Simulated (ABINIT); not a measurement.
# Quasiparticle gap of NaCoO2 (P6_3/mmc) in ABINIT

Wanted: ground state, empty states, screening and self-energy for NaCoO2 (P6_3/mmc).

Program: ABINIT 10.8.3. Level of theory: LDA and many-body steps on it, plane waves. Results are calculated unless marked as measured.

## Step 1: The starting structure

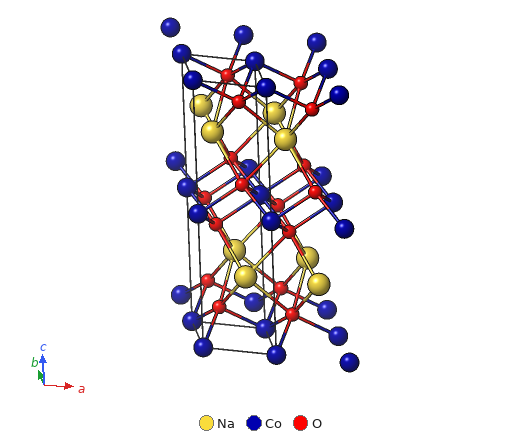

The starting structure, seen slightly off an axis (sodium yellow, cobalt blue, oxygen red). 2×2×1 cells are drawn. Bonds to atoms that aren't drawn are left out. Some periodic images of atoms are drawn too.

As a file:

```cif
data_structure
_symmetry_space_group_name_H-M 'P 1'
_symmetry_Int_Tables_number 1
_cell_length_a 2.8772
_cell_length_b 2.8772
_cell_length_c 10.3899
_cell_angle_alpha 90.000
_cell_angle_beta 90.000
_cell_angle_gamma 120.000
_cell_volume 74.49
loop_
_atom_site_label
_atom_site_type_symbol
_atom_site_fract_x
_atom_site_fract_y
_atom_site_fract_z
_atom_site_occupancy
Na1 Na 0.66667 0.33333 0.25000 1
Na2 Na 0.33333 0.66667 0.75000 1
Co3 Co 0.00000 0.00000 0.50000 1
Co4 Co 0.00000 0.00000 0.00000 1
O5 O 0.33333 0.66667 0.40482 1
O6 O 0.66667 0.33333 0.59518 1
O7 O 0.66667 0.33333 0.90482 1
O8 O 0.33333 0.66667 0.09518 1
```

The cell and positions are those that the Materials Project relaxed with its own functionals (PBE, PBE+U or r2SCAN), kept fixed.

## Step 2: Ground state

This step: ABINIT 10.8.3; DFT, LDA, plane waves, norm-conserving pseudopotentials.

The ground-state density comes first.

Contents of run.abi:

```
acell 3*1.0 Angstrom
rprim 
  2.877190663968 0.000000000007 0.000000000000
  -1.438595331990 2.491720206524 0.000000000000
  0.000000000000 0.000000000000 10.389859300000
ntypat 3
znucl 11 27 8
natom 8
typat 1 1 2 2 3 3 3 3
xred 
  0.666666666667 0.333333333333 0.250000000000
  0.333333333333 0.666666666667 0.750000000000
  -0.000000000000 -0.000000000000 0.500000000000
  -0.000000000000 -0.000000000000 0.000000000000
  0.333333333333 0.666666666667 0.404821040000
  0.666666666667 0.333333333333 0.595178960000
  0.666666666667 0.333333333333 0.904821040000
  0.333333333333 0.666666666667 0.095178960000
pp_dirpath "pseudos"
pseudos "Na.upf, Co.upf, O.upf"
ecut 42
ngkpt 9 9 2
nshiftk 1
shiftk 0 0 0
kptopt 1
chksymbreak 0
nband 46
occopt 1
tolvrs 1e-10
nstep 60
prtwf 0
optforces 0
optstress 0
indata_prefix "in"
outdata_prefix "out"
tmpdata_prefix "tmp"
```

Started as:

```
$ OMP_NUM_THREADS=1 mpirun -n 4 abinit run.abi > log
```

Numbers of over 12 decimals in the logs are rounded to 6 here.

The log of the run:

```text
.Version 10.8.3 of ABINIT. v10.8.2 released Aug 2026.

 Symmetries : space group P6_3/m m c (#194); Bravais hP (primitive hexag.)
================================================================================
 Values of the parameters that define the memory need of the present run
     intxc =       0    ionmov =       0      iscf =       7    lmnmax =       6
     lnmax =       6     mgfft =     120  mpssoang =       3    mqgrid =    5728
     natom =       8  nloc_mem =       1    nspden =       1   nspinor =       1
    nsppol =       1      nsym =      24    n1xccc =    2501    ntypat =       3
    occopt =       1   xclevel =       1
-    mband =          46        mffmem =           1         mkmem =           6
       mpw =        6582          nfft =      122880          nkpt =          24
================================================================================
  Rough estimation (10% accuracy) of disk space for files :
================================================================================

--------------------------------------------------------------------------------
------------- Echo of variables that govern the present computation ------------
--------------------------------------------------------------------------------
 -outvars: echo values of preprocessed input variables --------
            acell      1.8897261259E+00  1.8897261259E+00  1.8897261259E+00 Bohr

      chksymbreak           0
             ecut      4.20000000E+01 Hartree
-          fftalg         312

              ixc       -1012
              kpt      0.00000000E+00  0.00000000E+00  0.00000000E+00
                       1.11111111E-01  0.00000000E+00  0.00000000E+00
                       2.22222222E-01  0.00000000E+00  0.00000000E+00
                       3.33333333E-01  0.00000000E+00  0.00000000E+00
                       4.44444444E-01  0.00000000E+00  0.00000000E+00
                       1.11111111E-01  1.11111111E-01  0.00000000E+00
                       2.22222222E-01  1.11111111E-01  0.00000000E+00
                       3.33333333E-01  1.11111111E-01  0.00000000E+00
                       4.44444444E-01  1.11111111E-01  0.00000000E+00
   [... 13 further rows ...]
                       3.33333333E-01  2.22222222E-01  5.00000000E-01
                       3.33333333E-01  3.33333333E-01  5.00000000E-01
         kptrlatt        9    0    0      0    9    0      0    0    2
          kptrlen      3.92679771E+01
P           mkmem           6
            natom           8
            nband          46
            ngfft          32      32     120
             nkpt          24
            nstep          60
             nsym          24
           ntypat           3
              occ      2.000000  2.000000  2.000000  2.000000  2.000000  2.000000
                       2.000000  2.000000  2.000000  2.000000  2.000000  2.000000
                       2.000000  2.000000  2.000000  2.000000  2.000000  2.000000
                       2.000000  2.000000  2.000000  2.000000  2.000000  2.000000
                       2.000000  2.000000  2.000000  2.000000  2.000000  2.000000
                       2.000000  2.000000  2.000000  2.000000  2.000000  2.000000
                       2.000000  2.000000  0.000000  0.000000  0.000000  0.000000
                       0.000000  0.000000  0.000000  0.000000
        optforces           0
        optstress           0
            prtwf           0
            rprim      2.8771906640E+00  7.0000000000E-12  0.0000000000E+00
[...]
spgroup         194

           tolvrs      1.00000000E-10

             xred      6.6666666667E-01  3.3333333333E-01  2.5000000000E-01
[...]
znucl       11.00000   27.00000    8.00000

================================================================================

 chkinp: Checking input parameters for consistency.

================================================================================
== DATASET  1 ==================================================================
-   mpi_nproc: 4, omp_nthreads: 1 (-1 if OMP is not activated)

--- !DatasetInfo
iteration_state: {dtset: 1, }
dimensions: {natom: 8, nkpt: 24, mband: 46, nsppol: 1, nspinor: 1, nspden: 1, mpw: 6582, }
cutoff_energies: {ecut:  42.0, pawecutdg:  -1.0, }
electrons: {nelect:   7.60000000E+01, charge:   0.00000000E+00, occopt:   1.00000000E+00, tsmear:   1.00000000E-02, }

 Real(R)+Recip(G) space primitive vectors, cartesian coordinates (Bohr,Bohr^-1):
 R(1)=  5.4371024  0.0000000  0.0000000  G(1)=  0.1839215  0.1061871  0.0000000
 R(2)= -2.7185512  4.7086688  0.0000000  G(2)=  0.0000000  0.2123743  0.0000000
 R(3)=  0.0000000  0.0000000 19.6339886  G(3)=  0.0000000  0.0000000  0.0509321
 Unit cell volume ucvol=  5.0265984E+02 bohr^3
 Angles (23,13,12)=  9.00000000E+01  9.00000000E+01  1.20000000E+02 degrees

 getcut: wavevector=  0.0000  0.0000  0.0000  ngfft=  32  32 120
         ecut(hartree)=     42.000   => boxcut(ratio)=   2.01740

--- Pseudopotential description ------------------------------------------------
- Na Generated using ONCVPSP code by D. R. Hamann
- 11.00000   9.00000  180309                  znucl, zion, pspdat
12 -1012 1 -1 1968                            pspcod,pspxc,lmax,lloc,mmax
     nproj     2     2     0
  pspatm : epsatm=    9.37365322
         --- l  ekb(1:nproj) -->
[...]
12 -1012 2 -1 926                             pspcod,pspxc,lmax,lloc,mmax
     nproj     2     2     1
  pspatm : epsatm=    6.27558587
         --- l  ekb(1:nproj) -->
[...]
2   -1.033686
 pspatm: atomic psp has been read  and splines computed

   6.20879259E+03                                ecore*ucvol(ha*bohr**3)
--------------------------------------------------------------------------------

_setup2: Arith. and geom. avg. npw (full set) are    6535.969    6535.935

================================================================================

--- !BeginCycle
iteration_state: {dtset: 1, }
solver: {iscf: 7, nstep: 60, nline: 4, wfoptalg: 0, }
tolerances: {tolvrs: 1.00E-10, }

     iter   Etot(hartree)      deltaE(h)  residm     vres2
 ETOT  1  -461.36828944547    -4.614E+02 3.184E-01 2.973E+03
 ETOT  2  -453.83416780754     7.534E+00 5.661E-02 4.330E+04
 ETOT  3  -462.87711099430    -9.043E+00 3.101E-02 7.222E+02
 ETOT  4  -462.96779018182    -9.068E-02 6.041E-02 3.042E+02
 ETOT  5  -462.98770866086    -1.992E-02 2.304E-02 1.153E+02
 ETOT  6  -463.00664129691    -1.893E-02 4.578E-03 2.285E+00
 ETOT  7  -463.00692221481    -2.809E-04 5.312E-03 2.450E-01
 ETOT  8  -463.00696933642    -4.712E-05 2.635E-03 2.650E-03
 ETOT  9  -463.00696970210    -3.657E-07 1.439E-03 7.773E-04
 ETOT 10  -463.00696980783    -1.057E-07 5.485E-04 5.297E-05
 ETOT 11  -463.00696981697    -9.143E-09 2.842E-04 2.105E-07
 ETOT 12  -463.00696981702    -4.792E-11 1.044E-04 2.934E-09
 ETOT 13  -463.00696981703    -1.234E-11 5.411E-05 7.573E-10
 ETOT 14  -463.00696981700     3.530E-11 1.979E-05 7.322E-12

 At SCF step   14       vres2   =  7.32E-12 < tolvrs=  1.00E-10 =>converged.

--- !ResultsGS
iteration_state: {dtset: 1, }
comment   : Summary of ground state results
lattice_vectors:
- [  5.4371024,   0.0000000,   0.0000000, ]
- [ -2.7185512,   4.7086688,   0.0000000, ]
- [  0.0000000,   0.0000000,  19.6339886, ]
lattice_lengths: [   5.43710,    5.43710,   19.63399, ]
lattice_angles: [ 90.000,  90.000, 120.000, ] # degrees, (23, 13, 12)
lattice_volume:   5.0265984E+02
convergence: {deltae:  3.530E-11, res2:  7.322E-12, residm:  1.979E-05, diffor:  0.000E+00, }
etotal    :  -4.63006970E+02
entropy   :   0.00000000E+00
fermie    :   2.39808820E-01
cartesian_stress_tensor: null
pressure_GPa: null
xred      :
- [  6.6667E-01,   3.3333E-01,   2.5000E-01, Na]
- [  3.3333E-01,   6.6667E-01,   7.5000E-01, Na]
- [  1.8504E-17,   1.8504E-17,   5.0000E-01, Co]
- [  1.8504E-17,   1.8504E-17,   8.3267E-17, Co]
- [  3.3333E-01,   6.6667E-01,   4.0482E-01,  O]
- [  6.6667E-01,   3.3333E-01,   5.9518E-01,  O]
- [  6.6667E-01,   3.3333E-01,   9.0482E-01,  O]
- [  3.3333E-01,   6.6667E-01,   9.5179E-02,  O]
cartesian_forces: null
force_length_stats: {min: null, max: null, mean: null, }

 Integrated electronic density in atomic spheres:
 ------------------------------------------------
 Atom  Sphere_radius  Integrated_density
[...]
================================================================================

 ----iterations are completed or convergence reached----

 Mean square residual over all n,k,spin=   22.672E-09; max=  19.786E-06
 reduced coordinates (array xred) for    8 atoms
[...]
0.000000000000      0.000000000000      0.000000000000
       0.333333333333      0.666666666667      0.404821040000
       0.666666666667      0.333333333333      0.595178960000
       0.666666666667      0.333333333333      0.904821040000
       0.333333333333      0.666666666667      0.095178960000
 rms dE/dt=  0.0000E+00; max dE/dt=  0.0000E+00; dE/dt below (all hartree)
    1       0.000000000000      0.000000000000      0.000000000000
    2       0.000000000000      0.000000000000      0.000000000000
    3       0.000000000000      0.000000000000      0.000000000000
    4       0.000000000000      0.000000000000      0.000000000000
    5       0.000000000000      0.000000000000      0.000000000000
    6       0.000000000000      0.000000000000      0.000000000000
    7       0.000000000000      0.000000000000      0.000000000000
    8       0.000000000000      0.000000000000      0.000000000000

 cartesian coordinates (angstrom) at end:
    1      1.438595     0.830573     2.597465
    2     -4e-12     1.661147     7.792394
    3      0.000000     0.000000     5.194930
    4      0.000000     0.000000     0.000000
    5     -4e-12     1.661147     4.206034
    6      1.438595     0.830573     6.183826
    7      1.438595     0.830573     9.400963
    8     -4e-12     1.661147     0.988896
 length scales=  1.889726125908  1.889726125908  1.889726125908 bohr
              =  1.000000000000  1.000000000000  1.000000000000 angstroms
 prteigrs : about to open file out_EIG
 Fermi (or HOMO) energy (hartree) =   0.23981   Average Vxc (hartree)=  -0.45814
 Eigenvalues (hartree) for nkpt=  24  k points:
 kpt#   1, nband= 46, wtk=  0.00617, kpt=  0.0000  0.0000  0.0000 (reduced coord)
  -3.23038   -3.23038   -1.89639   -1.89639   -1.89639   -1.89639   -1.89326   -1.89325
  -1.62987   -1.62987   -0.62486   -0.62342   -0.61586   -0.61586   -0.61586   -0.61586
  -0.49237   -0.48193   -0.43099   -0.41939   -0.01898    0.01228    0.03611    0.03611
   0.03654    0.03654    0.08923    0.14105    0.14917    0.14917    0.15055    0.15055
   0.19498    0.19498    0.19500    0.19500    0.22934    0.23725    0.30368    0.30368
   0.30476    0.30476    0.36475    0.42250    0.48873    0.53443
 prteigrs : prtvol=0 or 1, do not print more k-points.

--- !EnergyTerms
iteration_state     : {dtset: 1, }
comment             : Components of total free energy in Hartree
kinetic             :  2.35061934348301E+02
hartree             :  1.49581905966384E+02
xc                  : -8.54607208075319E+01
Ewald energy        : -2.69343905762781E+02
psp_core            :  1.23518772610861E+01
local_psp           : -4.26543917579964E+02
non_local_psp       : -7.86541432424938E+01
total_energy        : -4.63006969816999E+02
total_energy_eV     : -1.25990614902716E+04
band_energy         : -4.91425106980646E+01

== END DATASET(S) ==============================================================
================================================================================

 -outvars: echo values of variables after computation  --------
           etotal     -4.6300696982E+02
            nband          46
             nkpt          24
          spgroup         194
 [... the other variables as echoed above ...]

 Calculation completed.
```

The job ended after 70 s (4 MPI ranks of Intel Xeon 6975P-C (Granite Rapids), shared host; peak memory 0.51 GiB).

Numbers from this step:

| Quantity | Value |
| --- | --- |
| total energy | -12599.0615 eV |
| gap | 0.6631 eV |
| k of the valence top | 0.1111, 0.1111, 0 |
| k of the conduction bottom | 0.2222, 0, 0 |
| least direct gap | 0.6724 eV |

The gap is indirect, with the least direct gap 0.009 eV higher.

(Part 1 of 3 ends here.)

[Paths, hosts, dates, memory and timing lines, banners, echoed tables and standing remarks are left out of the program output.]

[Logs are printed without paths, hosts, clocks, repeated set-up lines and the standing remarks that a program may print on its own settings, such as how far it seeks lower states.]

[Runs of the session that timed out or met a known fault of the program may be left out.]

[Hosts, paths, dates, database ids (printed as entryN), source tags and the programs' standing remarks are cut or masked in the printed files.]

[G0W0 gaps are taken among the corrected bands and points alone; a level outside them can change the order at an edge.]

[Where the unnamed code stands beside ABINIT at settings called matched, ABINIT's density can come from a denser mesh and the files from another edition; pairs whose starting gaps differed by over 0.03 eV were left out, so agreement reads better than it is.]
